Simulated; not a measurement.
# Si on the Mg site in CaMg₃Si₄O₁₂: how the atoms around it move

Si on the Mg site in CaMg₃Si₄O₁₂, a crystal with space group C2: charge state +2, in a supercell of 80 atoms. The atoms were relaxed with PBEsol.

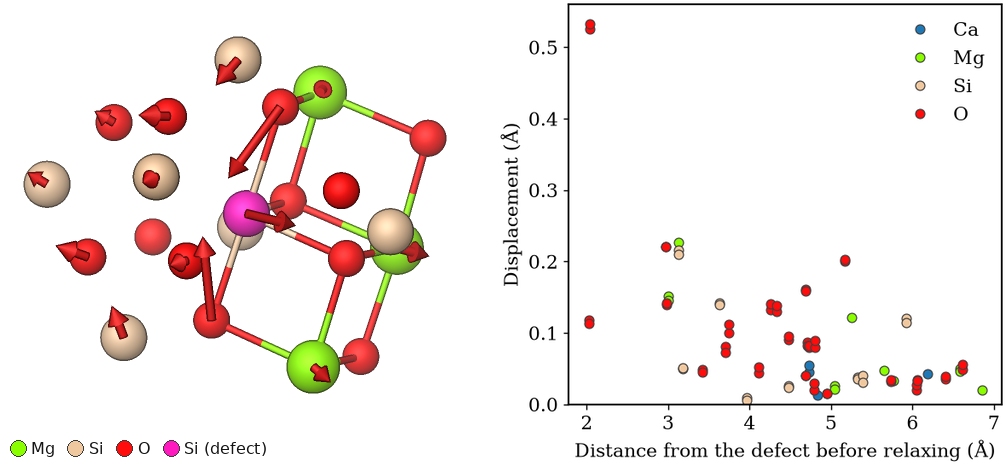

Left: the surroundings of the defect before relaxing, with arrows 3 times as long as the displacements. Right: how far each other atom moves.

The nearest neighbours of the Si atom are four O. Their distance from it shrinks from 2.03 to 1.66 Å on average. Si itself leaves the site's centre by 0.34 Å. The largest displacement of another atom is 0.53 Å; beyond 4.8 Å, half the shortest distance between a defect and its periodic image, no atom moves by more than 0.21 Å.

Cost of the run (relaxation of atoms, PBEsol, Ca4Mg11Si17O48, 80 atoms, charge +2, k-mesh 1×1×1, cutoff 420 eV): 2.4 min of wall time on 4 threads of Arm Neoverse V1, shared host.
